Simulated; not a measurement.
**Rh: field-gradient calculation**

Rh (1 atom in the cell), computed with DFT, PBE, PAW with the program's default frozen-core files, scalar-relativistic, no spin polarisation.

The structure derives from an entry of the Crystallography Open Database. It belongs to a series of runs on one base structure; here: equal xx and yy strain of +2 %, PAW files.

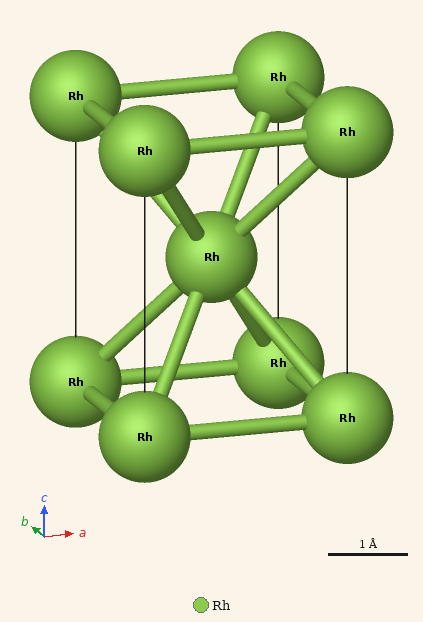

Figure 1. The structure (ball-and-stick view of the cell 2 times as large as that of the calculation, set on its symmetry axes, seen slightly off an axis). Near neighbours in the crystal (not all of them lie inside the picture): Rh has 12 Rh at 2.72 to 2.74 Å.

Key numbers:

```csv
quantity,value
outcome,converged
space group (tolerance 0.01 Å),I4/mmm (139)
electrons treated,17
free energy,−6402.8981 eV
Fermi energy,21.265 eV
pressure,−4.19 GPa
field gradient V_zz (10²¹ V/m²),Rh −0.22
largest force (length of the vector),under 0.001 eV/Å
hardware,"1 thread of Arm Neoverse V1, 24 GiB of memory available, shared host"
wall time,6.4 s
peak memory,0.38 GiB
```

Remarks:

The program warns: the field gradients leave out spin–orbit coupling.

The input:
```yaml
crystal:
  lattice:
    - [0.0, 1.939581, 1.90155]
    - [1.939581, 0.0, 1.90155]
    - [1.939581, 1.939581, 0.0]
  atoms:
    - { symbol: Rh, position: [0.0, 0.0, 0.0] }
kpoints:
  mp_grid: { grid: [16, 16, 16] }
scf:
  occupations: { method: fermi_dirac, width: 0.08 }
hamiltonian:
  xc: pbe
  pseudopotentials: { kind: paw }
output:
  forces: true
  stress: true
  eigenvalues: true
  efg: { contact_densities: true }
  write_density: true
  write_potential: true
  elf: true
  volumetric_format: npy
```

Command:
```bash
dft run input.yaml --threads 1 --pin off --max-ram 3072MiB --backend cpu --events-out ev --progress --plain --runs-dir out
```

Log:
```
Rh: output.efg is read without spin–orbit coupling, which moves field gradients at and beside such atoms by some per cent and up to a factor of two; PAW files take it under magnetization.noncollinear and magnetization.spin_orbit
Engine: dft, aarch64-unknown-linux-gnu
Pseudopotentials: kind: paw
Pseudopotential: Rh, paw, valence charge 17, recommended cutoff 420 eV (normal), Rh.paw
Functional definition: PBE
  parameter kappa = 0.804
  parameter beta = 0.06672455060314922
  exchange = pbe_x(kappa = kappa, mu = beta*pi^2/3)
  correlation = pbe_c(beta = beta)
Crystal: 1 atoms, lattice volume = 14.307 Å³
Basis set: ecut = 420 eV, 283 PW (Γ), exchange–correlation on 40×40×40 points (8 copies of the dense FFT grid, shifted against one another)
Bands: 13, of which v1, the nominal top of the filled ones, is band 9 counted from 1 (8 counted from 0)
Symmetry: 16 space group operations
Space group: I4/mmm (ITA 139), of the structure as read, at distance tolerance 2.4e-5 Å
k-points: 349 of 4096
Non-local potential: Rh, projectors of the file, l = 0: 3, l = 1: 2, l = 2: 2, l = 3: 1
PAW form: soft (Blöchl's): semilocal exchange-correlation on the pseudo side does not see the compensation charge
PAW one-centre angular grid: Rh, 590 points (default); XC on 64 Gauss nodes
Initial density: superposition of atomic densities (neutral atoms: chi_scale 0, normalization atom), corrected by the library's trained network
Initial wavefunctions: pseudopotential atomic-orbital guess
Functional: x = pbe(κ = 0.804, μ = 0.2195149727645171), c = pbe(β = 0.06672455060314922)
SCF iter   1: F=—  HF=-6402.898080 eV  |F-HF|=—  |Δ(HF+E_count)|=         —  Δρ=2.85e-3  dr2=3.38e-4  ethr=1.77e-3  ⟨swp⟩=5.0  Hψ=25218  notcnv=0
preconditioner: auto → none  [metal: Δε(μ)=0.002 eV  Ē_g=13.613 eV  σ=0.080 eV  W_gap=0.01  n_scr=0 (ndim 8)  ℏωp=29.5 eV  f_vac=0.000  D(μ)=1.51/eV (n_scr^D=14)]
SCF iter   2: F=—  HF=-6402.898131 eV  |F-HF|=—  |Δ(HF+E_count)|=   5.10e-5  Δρ=1.46e-3  dr2=7.03e-5  ethr=1.99e-6  ⟨swp⟩=2.9  Hψ=10636  notcnv=0
SCF iter   3: F=—  HF=-6402.898125 eV  |F-HF|=—  |Δ(HF+E_count)|=   5.63e-6  Δρ=7.56e-4  dr2=1.38e-5  ethr=4.14e-7  ⟨swp⟩=2.2  Hψ=6313  notcnv=0
SCF iter   4: F=—  HF=-6402.898133 eV  |F-HF|=—  |Δ(HF+E_count)|=   7.24e-6  Δρ=2.75e-4  dr2=2.18e-6  ethr=8.10e-8  ⟨swp⟩=2.5  Hψ=6856  notcnv=0
SCF iter   5: F=—  HF=-6402.898134 eV  |F-HF|=—  |Δ(HF+E_count)|=   1.23e-6  Δρ=5.14e-5  dr2=1.13e-7  ethr=1.28e-8  ⟨swp⟩=2.1  Hψ=6270  notcnv=0
SCF iter   6: F=-6402.898134 eV  HF=-6402.898134 eV  |F-HF|=1.20e-10  |Δ(HF+E_count)|=   3.67e-8  Δρ=4.66e-6  dr2=8.06e-10  ethr=5.88e-10  ⟨swp⟩=7.1  Hψ=23547  notcnv=0
SCF 1 converged in 6 iterations: F = -6402.898134 eV  dr2 = 8.06e-10
  greatest PAW one-centre occupation: 1.000 electrons in one spin orbital (limit 2), on the Rh atom at site 0 (counted from 0), in its partial waves of l = 0
SCF converged after 6 iterations
Free energy (F): -6402.898134 eV
Harris-Foulkes:  -6402.898134 eV  (|F-HF|=1.20e-10)
Internal energy: -6402.866672 eV  (E = F + TS)
E sigma→0 (E₀):  -6402.882403 eV
Entropy (-TS):   -0.031462 eV (-31.462 meV/atom)
Fermi energy:    21.265329 eV
--- Per-component energies (eV) ---
  E_band       = -101.697528
  E_kinetic    = 572.241343
  E_local      = -1612.094051  (includes V_loc(G=0)·N_el)
  E_nonlocal   = 354.605585
  E_hartree    = 566.312803
  E_xc         = -221.517882
  E_vxc        = -278.047687  (∫ρ·V_xc dr)
  E_paw        = -3586.861278  (= ΣΔE_a)
  E_vpaw       = -271.028974  (= ΣTr[D̂ρ^β])
  E_aug_tail   = 0.000873  (compensation charges beyond the density's cutoff)
  E_ewald      = -2475.554065
  E_smearing   = -0.031462  (= −TS)
  E_closure    = 0.000000  (closes the sum)
  Σ components = -6402.898134   (vs F -6402.898134, Δ=0.00e0)
--- Forces (eV/Å), atoms counted from 1 ---
  atom   1  Rh     0.00000000     0.00000000     0.00000000
  max |Σ_I F_I| component: 1.29e-31 eV/Å
--- Stress (GPa, compression-positive) ---
       -5.592699       0.000000      -0.000000
        0.000000      -5.592699      -0.000000
       -0.000000      -0.000000      -1.394030
  P = ⅓ Tr σ = -4.1931 GPa (-41.931 kbar)
--- PAW observables at the nuclei: V_zz in 10²¹ V/m², potentials from the cell's mean, atoms counted from 1 ---
  atom   1  Rh V_zz =    -0.217857   η = 0.0000   by run symmetry: allowed
            electrostatic potential = -7028.546474 V   contact ρ = 789886.288077 e/Å³
--- Band table (eV; the first three rows and the last of 349) ---
  k-point 0: bands = ["-57.4851", "-25.0049", "-25.0049", "-24.9954", "13.5980", "18.3141", "18.3141", "18.5132", "20.2156", "20.4542", "37.1121", "42.0428", "42.0428"]
  k-point 1: bands = ["-57.4815", "-25.0274", "-25.0087", "-25.0010", "13.7496", "18.2806", "18.3722", "18.5401", "20.1884", "20.4190", "37.3191", "41.3880", "42.2542"]
  k-point 2: bands = ["-57.4712", "-25.0979", "-25.0194", "-25.0103", "14.1797", "18.1516", "18.5146", "18.6629", "20.1442", "20.3465", "37.8428", "39.8026", "42.8638"]
  k-point 348: bands = ["-57.3537", "-25.6020", "-25.2551", "-25.2551", "15.3170", "15.6619", "21.7660", "22.2056", "22.2056", "24.7653", "33.3946", "34.0823", "34.0823"]
```

File rho_z.tsv:
```
# z_ang	rho[e/angstrom^3]
# format = dft-planar-average/11
# lattice	0.000000000	1.939581000	1.901550000
# lattice	1.939581000	0.000000000	1.901550000
# lattice	1.939581000	1.939581000	0.000000000
# sites	1
# site	45	0.000000000	0.000000000	0.000000000
0.000000	2.443980e0
0.137149	2.361068e0
0.274298	2.124047e0
0.411447	1.772349e0
0.548596	1.373617e0
0.685745	9.995122e-1
0.822895	6.977446e-1
0.960044	4.901720e-1
1.097193	3.727252e-1
1.234342	3.179772e-1
1.371491	3.019104e-1
1.508640	3.179772e-1
1.645789	3.727252e-1
1.782938	4.901720e-1
1.920087	6.977446e-1
2.057236	9.995122e-1
2.194385	1.373617e0
2.331534	1.772349e0
2.468684	2.124047e0
2.605833	2.361068e0
```

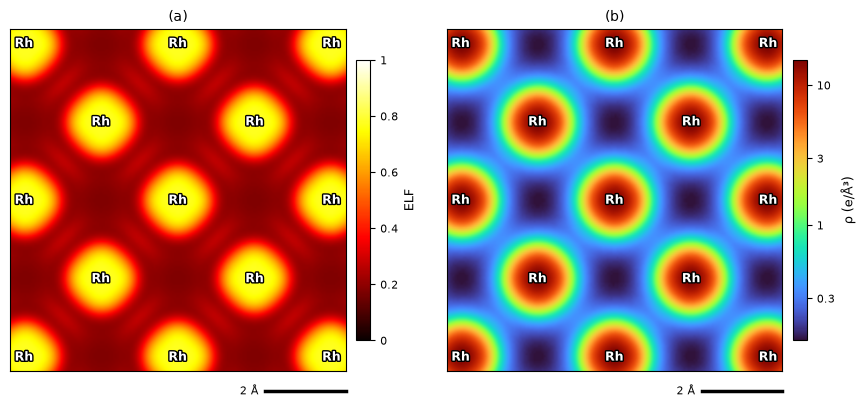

Figure 2. (a) ELF; (b) valence pseudo-density on the (11̄0) plane of the conventional cell. Atoms in the plane: Rh. Rh–Rh (2.72 Å): ρ is about 0.34 e/Å³ halfway; the ELF is about 0.25 at the midpoint; no localised pair between them. Away from the nuclei the density in this plane falls to 0.15 e/Å³ at its lowest. The strong features right at Rh lie inside the PAW spheres (semicore, d or f shells) and say nothing about bonding. The fields are those of the smooth PAW valence density.

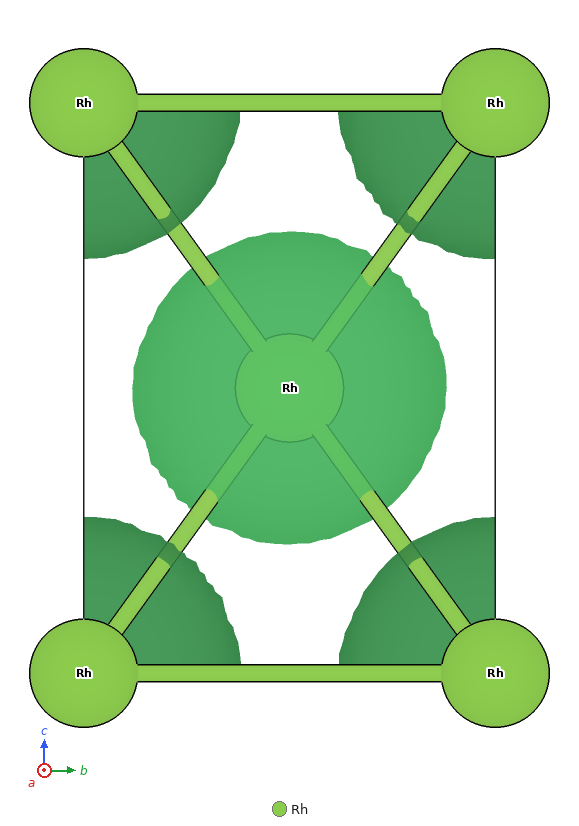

Figure 3. Isosurface of the valence pseudo-density at 0.6 e/Å³ (green), seen along the a axis. Sticks mark near contacts. The outline is the cell set on symmetry axes. At this value the density breaks into separate islands; it holds about 80 % of the electrons treated as valence (semicore included). It is pinched off along the Rh–Rh (2.72 Å) contacts. On the grid the lowest density along these lines, outside the cores, is 0.35 e/Å³ (Rh–Rh, 2.72 Å).
